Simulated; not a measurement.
# Single-point calculation, with input and output: InSe

System: InSe (C2/m, 8 atoms in the cell).
Method: DFT PBE+D3(BJ), scalar-relativistic, plane waves, PAW, no spin polarisation.

The structure derives from an entry of the Crystallography Open Database. It belongs to a series of runs on one base structure; here: the host in the larger cell, on the changed cell's mesh. Figures and captions count atoms from 1; the log counts them from 0 in places.

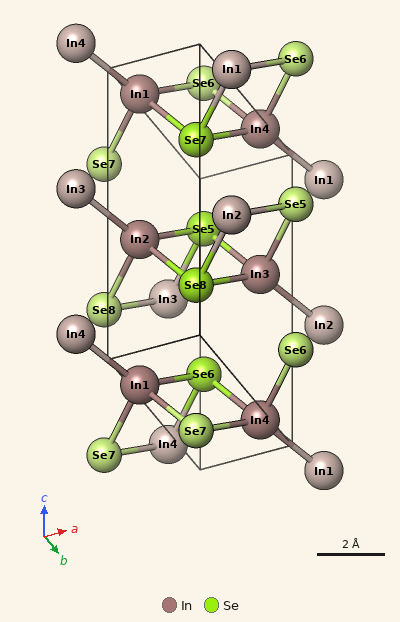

Fig. 1: The structure (ball-and-stick view of the reduced cell, seen at an oblique angle; neighbours outside the cell are drawn fainter; atoms are numbered from 1 in the order of the input). Near neighbours in the crystal (not all of them lie inside the picture): In has 1 In at 2.81 Å and 3 Se at 2.69 to 2.72 Å; Se has 3 In at 2.69 to 2.72 Å.

### Input file
```yaml
crystal:
  lattice:
    - [5.9467279051, -2.0697085678, 0.016450733]
    - [5.9467279051, 2.0697085678, 0.016450733]
    - [-3.217850564, 0.0, 8.3887891842]
  atoms:
    - { symbol: In, position: [0.8848544748, 0.8848544748, 0.0096551222] }
    - { symbol: In, position: [0.8848544748, 0.8848544748, 0.5096551222] }
    - { symbol: In, position: [0.1151455252, 0.1151455252, 0.4903448778] }
    - { symbol: In, position: [0.1151455252, 0.1151455252, 0.9903448778] }
    - { symbol: Se, position: [0.6527465024, 0.6527465024, 0.3166417002] }
    - { symbol: Se, position: [0.6527465024, 0.6527465024, 0.8166417002] }
    - { symbol: Se, position: [0.3472534976, 0.3472534976, 0.1833582998] }
    - { symbol: Se, position: [0.3472534976, 0.3472534976, 0.6833582998] }
basis:
  ecutwfc: 420
kpoints:
  mp_grid: { grid: [8, 8, 4] }
hamiltonian:
  xc: pbe
  dispersion: d3bj
scf:
  occupations: { method: gaussian, width: 0.1 }
output:
  forces: true
  stress: true
  eigenvalues: true
```

Hardware: 2 threads of Arm Neoverse V1, 24 GiB of memory available, shared host.

Launch command:
```bash
dft run input.yaml --threads 2 --pin off --max-ram 5120MiB --backend cpu --events-out ev --progress --plain --runs-dir out
```

### Log
```
Engine: dft, aarch64-unknown-linux-gnu
Pseudopotentials: kind: paw
Pseudopotential: In, paw, valence charge 13, recommended cutoff 420 eV (normal), In.paw
Pseudopotential: Se, paw, valence charge 16, recommended cutoff 420 eV (normal), Se.paw
Functional definition: PBE
  parameter kappa = 0.804
  parameter beta = 0.06672455060314922
  exchange = pbe_x(kappa = kappa, mu = beta*pi^2/3)
  correlation = pbe_c(beta = beta)
Crystal: 8 atoms, lattice volume = 206.717 Å³
Basis set: ecut = 420 eV, 4025 PW (Γ), exchange–correlation on 90×90×128 points (8 copies of the dense FFT grid, shifted against one another)
Bands: 70, of which v1, the nominal top of the filled ones, is band 58 counted from 1 (57 counted from 0)
Symmetry: 8 space group operations
Space group: C2/m (ITA 12), of the structure as read, at distance tolerance 5.9e-5 Å
k-points: 78 of 256
Non-local potential: In, projectors of the file, l = 0: 2, l = 1: 2, l = 2: 2, l = 3: 2
Non-local potential: Se, projectors of the file, l = 0: 2, l = 1: 2, l = 2: 3, l = 3: 1
PAW form: soft (Blöchl's): semilocal exchange-correlation on the pseudo side does not see the compensation charge
PAW one-centre angular grid: In, 590 points (default); XC on 64 Gauss nodes
PAW one-centre angular grid: Se, 590 points (default); XC on 64 Gauss nodes
Initial density: superposition of atomic densities (neutral atoms: chi_scale 0, normalization atom), corrected by the library's trained network
Initial wavefunctions: pseudopotential atomic-orbital guess
Functional: x = pbe(κ = 0.804, μ = 0.2195149727645171), c = pbe(β = 0.06672455060314922)
SCF iter   1: F=—  HF=-44274.182744 eV  |F-HF|=—  |Δ(HF+E_count)|=         —  Δρ=1.35e-3  dr2=5.85e-3  ethr=1.77e-3  ⟨swp⟩=6.6  Hψ=20605  notcnv=0  defer=20
preconditioner: auto → Resta (q_TF=auto, 2.478 Å⁻¹)  ε∞=3.6  [insulator: Δε(μ)=0.529 eV  Ē_g=13.981 eV  σ=0.100 eV  W_gap=1.00  n_scr=56 (ndim 8)  ℏωp=22.5 eV  f_vac=0.010  D(μ)=0.00/eV (n_scr^D=0)  ε∞_Penn≈3.6]
SCF iter   2: F=—  HF=-44274.177835 eV  |F-HF|=—  |Δ(HF+E_count)|=   4.91e-3  Δρ=7.59e-4  dr2=1.19e-3  ethr=5.04e-6  ⟨swp⟩=2.1  Hψ=9581  notcnv=0  defer=24
SCF iter   3: F=—  HF=-44274.178080 eV  |F-HF|=—  |Δ(HF+E_count)|=   2.45e-4  Δρ=2.66e-4  dr2=1.73e-4  ethr=1.03e-6  ⟨swp⟩=2.6  Hψ=9228  notcnv=0
automatic band count: iteration 3 solves 68 bands in place of 70: the levels show a gap, and the empty bands left out lie too high to hold charge; the band table lists the bands solved (type scf.n_extra_bands for more)
SCF iter   4: F=—  HF=-44274.178178 eV  |F-HF|=—  |Δ(HF+E_count)|=   9.74e-5  Δρ=9.06e-5  dr2=2.20e-5  ethr=1.49e-7  ⟨swp⟩=2.0  Hψ=9490  notcnv=0
SCF iter   5: F=—  HF=-44274.178193 eV  |F-HF|=—  |Δ(HF+E_count)|=   1.53e-5  Δρ=3.98e-5  dr2=4.25e-6  ethr=1.90e-8  ⟨swp⟩=3.0  Hψ=9565  notcnv=0
SCF iter   6: F=—  HF=-44274.178196 eV  |F-HF|=—  |Δ(HF+E_count)|=   2.71e-6  Δρ=9.75e-6  dr2=2.75e-7  ethr=3.66e-9  ⟨swp⟩=2.0  Hψ=7989  notcnv=0
SCF iter   7: F=-44274.178196 eV  HF=-44274.178196 eV  |F-HF|=4.34e-9  |Δ(HF+E_count)|=   1.59e-7  Δρ=4.04e-6  dr2=2.75e-8  ethr=8.62e-11  ⟨swp⟩=8.1  Hψ=22837  notcnv=0
SCF 1 converged in 7 iterations: F = -44274.178196 eV  dr2 = 2.75e-8
  greatest PAW one-centre occupation: 1.000 electrons in one spin orbital (limit 2), on the Se atom at site 7 (counted from 0), in its partial waves of l = 2
SCF converged after 7 iterations
Free energy (F): -44274.178196 eV
Harris-Foulkes:  -44274.178196 eV  (|F-HF|=4.34e-9)
Internal energy: -44274.178195 eV  (E = F + TS)
E sigma→0 (E₀):  -44274.178195 eV
Entropy (-TS):   -0.000001 eV (-0.000 meV/atom)
Fermi energy:    8.973717 eV
--- Per-component energies (eV) ---
  E_band       = -1641.055662
  E_kinetic    = 1445.011028
  E_local      = -14428.426433  (includes V_loc(G=0)·N_el)
  E_nonlocal   = -913.844975
  E_hartree    = 6691.550223
  E_xc         = -1278.494520
  E_vxc        = -790.428908  (∫ρ·V_xc dr)
  E_paw        = -24264.290776  (= ΣΔE_a)
  E_vpaw       = -336.477547  (= ΣTr[D̂ρ^β])
  E_aug_tail   = -0.002259  (compensation charges beyond the density's cutoff)
  E_ewald      = -11522.924959
  E_disp       = -2.755525  (pairwise vdW)
  E_smearing   = -0.000001  (= −TS)
  E_closure    = -0.000000  (closes the sum)
  Σ components = -44274.178196   (vs F -44274.178196, Δ=0.00e0)
--- Forces (eV/Å), atoms counted from 1 ---
  atom   1  In     0.00116551     0.00000000    -0.00275074
  atom   2  In     0.00116551     0.00000000    -0.00275074
  atom   3  In    -0.00116551     0.00000000     0.00275074
  atom   4  In    -0.00116551     0.00000000     0.00275074
  atom   5  Se     0.00887870     0.00000000     0.00072063
  atom   6  Se     0.00887870     0.00000000     0.00072063
  atom   7  Se    -0.00887870     0.00000000    -0.00072063
  atom   8  Se    -0.00887870     0.00000000    -0.00072063
  max |Σ_I F_I| component: 1.08e-18 eV/Å
--- Stress (GPa, compression-positive) ---
       -0.004922       0.000000      -0.004182
        0.000000       0.024524       0.000000
       -0.004183       0.000000       0.042849
  P = ⅓ Tr σ = 0.0208 GPa (0.208 kbar)
--- Band table (eV; the first three rows and the last of 78) ---
  k-point 0: bands = ["-38.5768", "-38.5768", "-38.5759", "-38.5758", "-38.5739", "-38.5739", "-38.5737", "-38.5736", "-38.5578", "-38.5577", "-38.5576", "-38.5576", "-38.5485", "-38.5484", "-38.5483", "-38.5481", "-38.5426", "-38.5426", "-38.5426", "-38.5425", "-5.9973", "-5.9882", "-5.9239", "-5.9226", "-5.7064", "-5.6959", "-5.6874", "-5.6722", "-5.6707", "-5.6555", "-5.6514", "-5.6476", "-5.6196", "-5.6195", "-5.5367", "-5.5349", "-5.5197", "-5.5118", "-5.4032", "-5.3963", "-4.8817", "-3.9265", "-3.8093", "-2.9482", "2.3620", "3.4191", "4.0359", "4.5204", "4.9826", "6.0475", "6.2648", "6.6737", "6.7999", "6.8125", "6.8853", "7.0767", "7.4062", "8.4481", "9.5230", "11.1087", "11.1116", "11.9695", "12.0115", "12.2281", "12.7500", "13.6729", "13.8408", "14.0126"]
  k-point 1: bands = ["-38.5768", "-38.5768", "-38.5759", "-38.5758", "-38.5739", "-38.5739", "-38.5737", "-38.5736", "-38.5578", "-38.5578", "-38.5576", "-38.5576", "-38.5485", "-38.5484", "-38.5482", "-38.5481", "-38.5426", "-38.5426", "-38.5426", "-38.5425", "-5.9965", "-5.9899", "-5.9232", "-5.9222", "-5.7049", "-5.6974", "-5.6854", "-5.6749", "-5.6680", "-5.6551", "-5.6545", "-5.6491", "-5.6194", "-5.6193", "-5.5364", "-5.5351", "-5.5183", "-5.5128", "-5.4027", "-5.3978", "-4.8021", "-4.2512", "-3.4987", "-3.0142", "2.5576", "3.5479", "3.7738", "4.2918", "4.8654", "5.8757", "6.3196", "6.4204", "6.6924", "7.1459", "7.2866", "7.3965", "7.4483", "8.2530", "9.8906", "10.5472", "10.9418", "11.5976", "12.0883", "12.7692", "12.9542", "13.2332", "13.7922", "14.3817"]
  k-point 2: bands = ["-38.5768", "-38.5768", "-38.5759", "-38.5759", "-38.5739", "-38.5739", "-38.5736", "-38.5736", "-38.5578", "-38.5578", "-38.5576", "-38.5576", "-38.5484", "-38.5484", "-38.5482", "-38.5482", "-38.5426", "-38.5426", "-38.5425", "-38.5425", "-5.9937", "-5.9937", "-5.9222", "-5.9222", "-5.7012", "-5.7012", "-5.6805", "-5.6805", "-5.6615", "-5.6615", "-5.6526", "-5.6526", "-5.6192", "-5.6192", "-5.5357", "-5.5357", "-5.5154", "-5.5154", "-5.4007", "-5.4007", "-4.5785", "-4.5785", "-3.2049", "-3.2049", "3.0941", "3.0941", "3.9003", "3.9003", "5.1605", "5.1605", "6.4779", "6.4779", "7.0876", "7.0876", "7.2957", "7.2957", "8.0260", "8.0260", "10.5181", "10.5181", "10.5928", "10.5928", "12.5328", "12.5328", "13.2663", "13.2663", "14.4449", "14.4449"]
  k-point 77: bands = ["-38.5770", "-38.5770", "-38.5757", "-38.5757", "-38.5742", "-38.5742", "-38.5734", "-38.5734", "-38.5579", "-38.5579", "-38.5575", "-38.5575", "-38.5484", "-38.5484", "-38.5482", "-38.5482", "-38.5427", "-38.5427", "-38.5425", "-38.5425", "-6.0269", "-6.0269", "-5.7695", "-5.7695", "-5.7662", "-5.7662", "-5.7470", "-5.7470", "-5.6787", "-5.6787", "-5.6457", "-5.6457", "-5.6157", "-5.6157", "-5.5986", "-5.5986", "-5.4473", "-5.4473", "-5.3831", "-5.3831", "-4.4101", "-4.4101", "-3.4126", "-3.4126", "2.3300", "2.3300", "4.3631", "4.3631", "5.8016", "5.8016", "6.1876", "6.1876", "7.5374", "7.5374", "7.6207", "7.6207", "8.1352", "8.1352", "10.1629", "10.1629", "11.6390", "11.6390", "12.5208", "12.5208", "12.7381", "12.7381", "13.2749", "13.2749"]
```

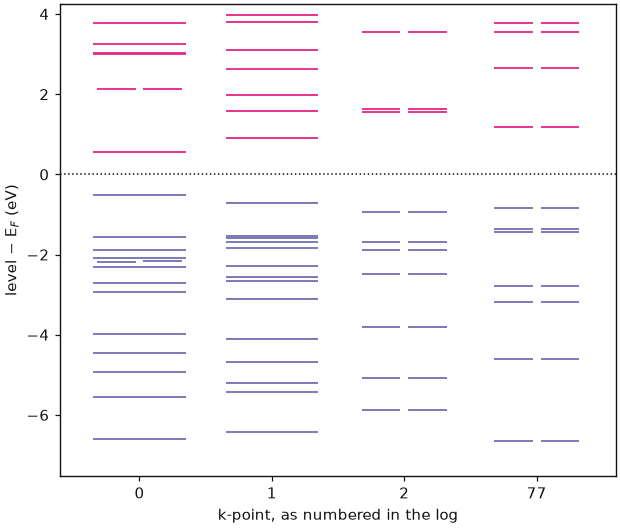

Fig. 2: Kohn–Sham levels near the Fermi level (dotted) at the few k-points that the log prints; levels within 0.02 eV of each other stand side by side. Among these points the highest filled and lowest empty levels are 1.07 eV apart; the gap on the full mesh, 0.53 eV, has an edge at a point that isn't printed.

### Key numbers

```csv
quantity,value
outcome,converged
space group (tolerance 0.01 Å),C2/m (12)
electrons treated,116
free energy,−44274.1782 eV
Fermi energy,8.974 eV
gap on the k-point mesh,0.53 eV
pressure,0.02 GPa
largest force (length of the vector),0.009 eV/Å
wall time,29 s (CPU time 57 s)
peak memory,1 GiB
```
